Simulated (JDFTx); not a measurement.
# Geometry relaxation of CaC₂ (part 1 of 3)

The run: geometry relaxation of CaC₂ (I4/mmm, 3 atoms in the cell). Method and program: Kohn-Sham DFT of a periodic cell, r2SCAN, SG15-PBE-1.2, no spin polarisation (JDFTx 1.7.0 (patched build)).

The structure derives from a Materials Project entry.

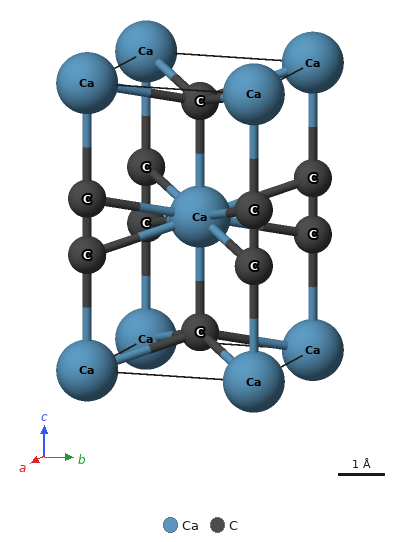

Figure 1. The starting structure (ball-and-stick view of the cell 2 times as large as that of the calculation, set on its symmetry axes, seen slightly off an axis). An atom can appear more than once, as a periodic image. Near neighbours in the periodic cell (some may lie outside the picture): Ca has 10 C at 2.58 to 2.81 Å; C has 1 C at 1.25 Å and 5 Ca at 2.58 to 2.81 Å.

Input:
```
include CaC2.lattice
coords-type Lattice
include CaC2.ionpos

ion-species pseudo/Ca.upf
ion-species pseudo/C.upf
elec-cutoff 50 400
elec-ex-corr mgga-x-r2scan mgga-c-r2scan
kpoint-folding 5 5 5
elec-smearing Fermi 0.0018374661
elec-n-bands 15
electronic-SCF nIterations 100 energyDiffThreshold 1e-09
electronic-minimize nIterations 30 energyDiffThreshold 1e-7
forces-output-coords Cartesian
lattice-minimize nIterations 40 energyDiffThreshold 1e-6

dump-name run.$VAR
dump End Ecomponents EigStats BandEigs Kpoints Forces Stress
```

File CaC2.lattice:
```
lattice \
   -3.6552945961     3.6552945961     3.6552945961 \
    3.6552945961    -3.6552945961     3.6552945961 \
    6.0511132689     6.0511132689    -6.0511132689
```

File CaC2.ionpos:
```
ion Ca     0.0000000000     0.0000000000     0.0000000000 1
ion C      0.4021072800     0.4021072800     0.0000000000 1
ion C      0.5978927200     0.5978927200     0.0000000000 1
```

Run as:
```bash
jdftx -c 2 -i CaC2.in -o CaC2.out
```

What the program printed:
```
*************** JDFTx 1.7.0 (patched build) ***************

Input parsed successfully to the following command list (including defaults):
[... the input with its defaults ...]

---------- Setting up symmetries ----------

Non-trivial transmission matrix:
[   1   0   0  ]
[   0   1   0  ]
[   1   1   1  ]
with reduced lattice vectors:
[      0.000000      7.310589      3.655295  ]
[      7.310589      0.000000      3.655295  ]
[      0.000000      0.000000     -6.051113  ]

Found 16 point-group symmetries of the bravais lattice
Found 16 space-group symmetries with basis
Applied RMS atom displacement 0 bohrs to make symmetries exact.

---------- Initializing the Grid ----------
R =
[     -3.65529      3.65529      3.65529  ]
[      3.65529     -3.65529      3.65529  ]
[      6.05111      6.05111     -6.05111  ]
unit cell volume = 323.4
G =
[ 2.51137e-18   0.859464   0.519176  ]
[   0.859464 2.51137e-18   0.519176  ]
[   0.859464   0.859464 6.58564e-18  ]
Minimum fftbox size, Smin = [  72  72  72  ]
Chosen fftbox size, S = [  72  72  72  ]

---------- Initializing tighter grid for wavefunction operations ----------
R =
[     -3.65529      3.65529      3.65529  ]
[      3.65529     -3.65529      3.65529  ]
[      6.05111      6.05111     -6.05111  ]
unit cell volume = 323.4
G =
[ 2.51137e-18   0.859464   0.519176  ]
[   0.859464 2.51137e-18   0.519176  ]
[   0.859464   0.859464 6.58564e-18  ]
Minimum fftbox size, Smin = [  52  52  52  ]
Chosen fftbox size, S = [  54  54  54  ]

---------- Exchange Correlation functional ----------
Initialized LibXC exchange functional 'Re-regularized SCAN exchange by Furness et al'
Initialized LibXC correlation functional 'Re-regularized SCAN correlation by Furness et al'

---------- Setting up pseudopotentials ----------
Width of ionic core gaussian charges (only for fluid interactions / plotting) set to 0

Reading pseudopotential file 'pseudo/Ca.upf':
  'Ca' pseudopotential, 'PBE' functional
  Generated using ONCVPSP code by D. R. Hamann
  10 valence electrons, 0 orbitals, 6 projectors, 602 radial grid points, with lMax = 2
  Core radius for overlap checks: 2.06 bohrs.

Reading pseudopotential file 'pseudo/C.upf':
  'C' pseudopotential, 'PBE' functional
  Generated using ONCVPSP code by D. R. Hamann
  4 valence electrons, 0 orbitals, 4 projectors, 602 radial grid points, with lMax = 1
  Core radius for overlap checks: 1.23 bohrs.

Initialized 2 species with 3 total atoms.

Folded 1 k-points by 5x5x5 to 125 k-points.

---------- Setting up k-points, bands, fillings ----------
Reduced to 18 k-points under symmetry.
Computing the number of bands and number of electrons
Calculating initial fillings.
nElectrons:  18.000000   nBands: 15   nStates: 18

----- Setting up reduced wavefunction bases (one per k-point) -----
average nbasis = 5461.000 , ideal nbasis = 5461.212

---------- Setting up ewald sum ----------
Optimum gaussian width for ewald sums = 2.270806 bohr.
Real space sum over 1573 unit cells with max indices [  5  5  6  ]
Reciprocal space sum over 3375 terms with max indices [  7  7  7  ]

---------- Allocating electronic variables ----------
Initializing wave functions:  (No orbitals for LCAO)  bandwidth-limited random numbers

--------- Lattice Minimization ---------

Setting the auxilliary hamiltonian equal to the subspace hamiltonian.

-------- Electronic minimization -----------
Will mix electronic and kinetic density at each iteration.
	FillingsUpdate:  mu: +0.642353816  nElectrons: 18.000000
	FillingsUpdate:  mu: -0.188202923  nElectrons: 18.000000
SCF: Cycle:  0   F: -42.260276199437946   dF: -1.315e+01   |Residual|: 4.494e+00   |deigs|: 1.178e+00
	FillingsUpdate:  mu: -0.170633975  nElectrons: 18.000000
SCF: Cycle:  1   F: -46.227898924939375   dF: -3.968e+00   |Residual|: 4.035e+00   |deigs|: 3.752e-01
	FillingsUpdate:  mu: +0.047990119  nElectrons: 18.000000
SCF: Cycle:  2   F: -47.937345187475366   dF: -1.709e+00   |Residual|: 1.284e+00   |deigs|: 4.558e-01
	FillingsUpdate:  mu: +0.133727785  nElectrons: 18.000000
SCF: Cycle:  3   F: -48.161500330090497   dF: -2.242e-01   |Residual|: 8.142e-01   |deigs|: 5.830e-02
	FillingsUpdate:  mu: +0.223309234  nElectrons: 18.000000
SCF: Cycle:  4   F: -48.280797542754129   dF: -1.193e-01   |Residual|: 3.906e-01   |deigs|: 1.359e-01
	FillingsUpdate:  mu: +0.203989591  nElectrons: 18.000000
SCF: Cycle:  5   F: -48.302386924251607   dF: -2.159e-02   |Residual|: 3.722e-01   |deigs|: 4.966e-02
	FillingsUpdate:  mu: +0.204739534  nElectrons: 18.000000
SCF: Cycle:  6   F: -48.305374315801643   dF: -2.987e-03   |Residual|: 7.458e-02   |deigs|: 1.454e-02
	FillingsUpdate:  mu: +0.203539361  nElectrons: 18.000000
SCF: Cycle:  7   F: -48.305393497388437   dF: -1.918e-05   |Residual|: 5.101e-02   |deigs|: 3.911e-03
	FillingsUpdate:  mu: +0.206784106  nElectrons: 18.000000
SCF: Cycle:  8   F: -48.305719823637119   dF: -3.263e-04   |Residual|: 1.440e-02   |deigs|: 3.387e-03
	FillingsUpdate:  mu: +0.207050536  nElectrons: 18.000000
SCF: Cycle:  9   F: -48.305716752183258   dF: +3.071e-06   |Residual|: 1.097e-02   |deigs|: 1.038e-03
	FillingsUpdate:  mu: +0.206479537  nElectrons: 18.000000
SCF: Cycle: 10   F: -48.305724786089463   dF: -8.034e-06   |Residual|: 7.374e-03   |deigs|: 7.369e-04
	FillingsUpdate:  mu: +0.206543300  nElectrons: 18.000000
SCF: Cycle: 11   F: -48.305726000140268   dF: -1.214e-06   |Residual|: 3.793e-03   |deigs|: 4.363e-04
	FillingsUpdate:  mu: +0.206735360  nElectrons: 18.000000
SCF: Cycle: 12   F: -48.305727076701729   dF: -1.077e-06   |Residual|: 4.012e-04   |deigs|: 2.033e-04
	FillingsUpdate:  mu: +0.206720731  nElectrons: 18.000000
SCF: Cycle: 13   F: -48.305727193185660   dF: -1.165e-07   |Residual|: 1.961e-04   |deigs|: 6.430e-05
	FillingsUpdate:  mu: +0.206715199  nElectrons: 18.000000
SCF: Cycle: 14   F: -48.305727253198121   dF: -6.001e-08   |Residual|: 1.806e-04   |deigs|: 6.723e-05
	FillingsUpdate:  mu: +0.206706059  nElectrons: 18.000000
SCF: Cycle: 15   F: -48.305727276401548   dF: -2.320e-08   |Residual|: 2.941e-05   |deigs|: 4.770e-05
	FillingsUpdate:  mu: +0.206708169  nElectrons: 18.000000
SCF: Cycle: 16   F: -48.305727288671399   dF: -1.227e-08   |Residual|: 1.280e-05   |deigs|: 4.178e-05
	FillingsUpdate:  mu: +0.206708861  nElectrons: 18.000000
SCF: Cycle: 17   F: -48.305727293640530   dF: -4.969e-09   |Residual|: 1.952e-05   |deigs|: 3.683e-05
	FillingsUpdate:  mu: +0.206708131  nElectrons: 18.000000
SCF: Cycle: 18   F: -48.305727295960409   dF: -2.320e-09   |Residual|: 7.475e-06   |deigs|: 3.224e-05
	FillingsUpdate:  mu: +0.206707517  nElectrons: 18.000000
SCF: Cycle: 19   F: -48.305727297115617   dF: -1.155e-09   |Residual|: 2.431e-06   |deigs|: 3.207e-05
	FillingsUpdate:  mu: +0.206707586  nElectrons: 18.000000
SCF: Cycle: 20   F: -48.305727297611071   dF: -4.955e-10   |Residual|: 1.660e-06   |deigs|: 3.317e-05
	FillingsUpdate:  mu: +0.206707513  nElectrons: 18.000000
SCF: Cycle: 21   F: -48.305727297878548   dF: -2.675e-10   |Residual|: 6.755e-07   |deigs|: 3.547e-05
SCF: Converged (|Delta E|<1.000000e-09 for 2 iters).

Setting wave functions to eigenvectors of Hamiltonian
# Lattice vectors:
R =
[     -3.65529      3.65529      3.65529  ]
[      3.65529     -3.65529      3.65529  ]
[      6.05111      6.05111     -6.05111  ]
unit cell volume = 323.4

# Strain tensor in Cartesian coordinates:
[            0            0            0  ]
[            0            0            0  ]
[            0            0            0  ]

# Stress tensor in Cartesian coordinates [Eh/a0^3]:
[   3.5913e-06            0            0  ]
[            0   3.5913e-06            0  ]
[            0            0  5.14086e-05  ]

# Ionic positions in lattice coordinates:
ion Ca   0.000000000000000   0.000000000000000   0.000000000000000 1
ion C   0.402107280000000   0.402107280000000   0.000000000000000 1
ion C   0.597892720000000   0.597892720000000   0.000000000000000 1

# Forces in Cartesian coordinates:
force Ca   0.000000000000000  -0.000000000000000  -0.000000000000000 1
force C  -0.000000000000000  -0.000000000000000   0.004610907356879 1
force C  -0.000000000000001  -0.000000000000000  -0.004610907356879 1

# Energy components:
   Eewald =      -34.6605595219081479
       EH =       10.6251052859108697
     Eloc =      -31.5119629156565217
      Enl =       -4.8782448033295465
      Exc =       -8.5809328201395907
       KE =       20.7008674772727517
-------------------------------------
     Etot =      -48.3057272978501828
       TS =        0.0000000000283635
-------------------------------------
        F =      -48.3057272978785477

LatticeMinimize: Iter:   0  F: -48.305727297878548  |grad|_K:  6.960e-03

-------- Electronic minimization -----------
Will mix electronic and kinetic density at each iteration.
	FillingsUpdate:  mu: +0.206707513  nElectrons: 18.000000
	FillingsUpdate:  mu: +0.206583161  nElectrons: 18.000000
SCF: Cycle:  0   F: -48.305663463506939   dF: -3.384e-04   |Residual|: 2.209e-02   |deigs|: 6.966e-05
	FillingsUpdate:  mu: +0.207027340  nElectrons: 18.000000
SCF: Cycle:  1   F: -48.305722419376067   dF: -5.896e-05   |Residual|: 1.047e-02   |deigs|: 9.608e-04
	FillingsUpdate:  mu: +0.207202957  nElectrons: 18.000000
SCF: Cycle:  2   F: -48.305733903936563   dF: -1.148e-05   |Residual|: 1.908e-03   |deigs|: 6.088e-04
	FillingsUpdate:  mu: +0.207046347  nElectrons: 18.000000
SCF: Cycle:  3   F: -48.305734948292169   dF: -1.044e-06   |Residual|: 6.878e-04   |deigs|: 1.931e-04
	FillingsUpdate:  mu: +0.207048021  nElectrons: 18.000000
SCF: Cycle:  4   F: -48.305735189533323   dF: -2.412e-07   |Residual|: 1.973e-04   |deigs|: 3.600e-05
	FillingsUpdate:  mu: +0.207053571  nElectrons: 18.000000
SCF: Cycle:  5   F: -48.305735263818903   dF: -7.429e-08   |Residual|: 1.096e-04   |deigs|: 1.402e-05
	FillingsUpdate:  mu: +0.207051348  nElectrons: 18.000000
SCF: Cycle:  6   F: -48.305735295664718   dF: -3.185e-08   |Residual|: 4.011e-05   |deigs|: 1.471e-05
	FillingsUpdate:  mu: +0.207046579  nElectrons: 18.000000
SCF: Cycle:  7   F: -48.305735308857663   dF: -1.319e-08   |Residual|: 3.424e-05   |deigs|: 1.713e-05
	FillingsUpdate:  mu: +0.207046397  nElectrons: 18.000000
SCF: Cycle:  8   F: -48.305735314677769   dF: -5.820e-09   |Residual|: 3.271e-05   |deigs|: 1.612e-05
	FillingsUpdate:  mu: +0.207045629  nElectrons: 18.000000
SCF: Cycle:  9   F: -48.305735316951498   dF: -2.274e-09   |Residual|: 2.915e-05   |deigs|: 2.218e-05
	FillingsUpdate:  mu: +0.207047140  nElectrons: 18.000000
SCF: Cycle: 10   F: -48.305735318090001   dF: -1.139e-09   |Residual|: 3.501e-06   |deigs|: 1.674e-05
	FillingsUpdate:  mu: +0.207046994  nElectrons: 18.000000
SCF: Cycle: 11   F: -48.305735318476387   dF: -3.864e-10   |Residual|: 2.675e-06   |deigs|: 2.198e-05
	FillingsUpdate:  mu: +0.207046980  nElectrons: 18.000000
SCF: Cycle: 12   F: -48.305735318695646   dF: -2.193e-10   |Residual|: 2.352e-06   |deigs|: 2.431e-05
SCF: Converged (|Delta E|<1.000000e-09 for 2 iters).

Setting wave functions to eigenvectors of Hamiltonian
# Lattice vectors:
R =
[      -3.6552       3.6552       3.6552  ]
[       3.6552      -3.6552       3.6552  ]
[      6.04898      6.04898     -6.04898  ]
unit cell volume = 323.27

# Strain tensor in Cartesian coordinates:
[ -2.46508e-05            0            0  ]
[            0 -2.46508e-05            0  ]
[            0            0 -0.000352871  ]

# Stress tensor in Cartesian coordinates [Eh/a0^3]:
[  4.52855e-06            0            0  ]
[            0  4.52855e-06            0  ]
[            0            0 -4.46092e-06  ]

# Ionic positions in lattice coordinates:
ion Ca   0.000000000000000  -0.000000000000000  -0.000000000000000 1
ion C   0.402488276615993   0.402488276615993  -0.000000000000000 1
ion C   0.597511723384007   0.597511723384007   0.000000000000000 1

# Forces in Cartesian coordinates:
force Ca  -0.000000000000000  -0.000000000000000   0.000000000000000 1
force C   0.000000000000000  -0.000000000000000  -0.003539553204549 1
force C  -0.000000000000000  -0.000000000000000   0.003539553204550 1

# Energy components:
   Eewald =      -34.6442553519943530
       EH =       10.6392956782005683
     Eloc =      -31.5538014516543690
      Enl =       -4.8803166267190372
      Exc =       -8.5847174367373853
       KE =       20.7180598702318832
-------------------------------------
     Etot =      -48.3057353186727028
       TS =        0.0000000000229429
-------------------------------------
        F =      -48.3057353186956462

LatticeMinimize: Iter:   1  F: -48.305735318695646  |grad|_K:  5.019e-03  alpha:  1.000e+00  linmin:  9.036e-01

-------- Electronic minimization -----------
Will mix electronic and kinetic density at each iteration.
	FillingsUpdate:  mu: +0.207046980  nElectrons: 18.000000
	FillingsUpdate:  mu: +0.207134980  nElectrons: 18.000000
SCF: Cycle:  0   F: -48.305730599520452   dF: -5.492e-05   |Residual|: 8.899e-03   |deigs|: 4.265e-05
	FillingsUpdate:  mu: +0.206952268  nElectrons: 18.000000
SCF: Cycle:  1   F: -48.305739951362213   dF: -9.352e-06   |Residual|: 4.286e-03   |deigs|: 3.793e-04
	FillingsUpdate:  mu: +0.206863647  nElectrons: 18.000000
SCF: Cycle:  2   F: -48.305742066710721   dF: -2.115e-06   |Residual|: 1.062e-03   |deigs|: 2.626e-04
	FillingsUpdate:  mu: +0.206983277  nElectrons: 18.000000
SCF: Cycle:  3   F: -48.305742222124998   dF: -1.554e-07   |Residual|: 9.158e-04   |deigs|: 1.619e-04
	FillingsUpdate:  mu: +0.206950248  nElectrons: 18.000000
SCF: Cycle:  4   F: -48.305742405406242   dF: -1.833e-07   |Residual|: 1.684e-04   |deigs|: 6.560e-05
	FillingsUpdate:  mu: +0.206937556  nElectrons: 18.000000
SCF: Cycle:  5   F: -48.305742429611811   dF: -2.421e-08   |Residual|: 1.088e-04   |deigs|: 2.010e-05
	FillingsUpdate:  mu: +0.206941268  nElectrons: 18.000000
SCF: Cycle:  6   F: -48.305742436093283   dF: -6.481e-09   |Residual|: 4.083e-05   |deigs|: 1.208e-05
	FillingsUpdate:  mu: +0.206942678  nElectrons: 18.000000
SCF: Cycle:  7   F: -48.305742439644845   dF: -3.552e-09   |Residual|: 1.664e-05   |deigs|: 2.265e-05
	FillingsUpdate:  mu: +0.206943365  nElectrons: 18.000000
SCF: Cycle:  8   F: -48.305742440838976   dF: -1.194e-09   |Residual|: 1.333e-05   |deigs|: 1.433e-05
	FillingsUpdate:  mu: +0.206944041  nElectrons: 18.000000
SCF: Cycle:  9   F: -48.305742441396745   dF: -5.578e-10   |Residual|: 1.302e-05   |deigs|: 2.121e-05
	FillingsUpdate:  mu: +0.206943359  nElectrons: 18.000000
SCF: Cycle: 10   F: -48.305742441679946   dF: -2.832e-10   |Residual|: 2.657e-06   |deigs|: 1.996e-05
SCF: Converged (|Delta E|<1.000000e-09 for 2 iters).

Setting wave functions to eigenvectors of Hamiltonian
# Lattice vectors:
R =
[     -3.65518      3.65518      3.65518  ]
[      3.65518     -3.65518      3.65518  ]
[      6.04933      6.04933     -6.04933  ]
unit cell volume = 323.284

# Strain tensor in Cartesian coordinates:
[ -3.21811e-05            0            0  ]
[            0 -3.21811e-05            0  ]
[            0            0 -0.000294488  ]

# Stress tensor in Cartesian coordinates [Eh/a0^3]:
[  4.01232e-06            0            0  ]
[            0  4.01232e-06            0  ]
[            0            0  1.66219e-05  ]

# Ionic positions in lattice coordinates:
ion Ca   0.000000000000000  -0.000000000000000  -0.000000000000000 1
ion C   0.402334468285737   0.402334468285737  -0.000000000000000 1
ion C   0.597665531714263   0.597665531714263   0.000000000000000 1
```
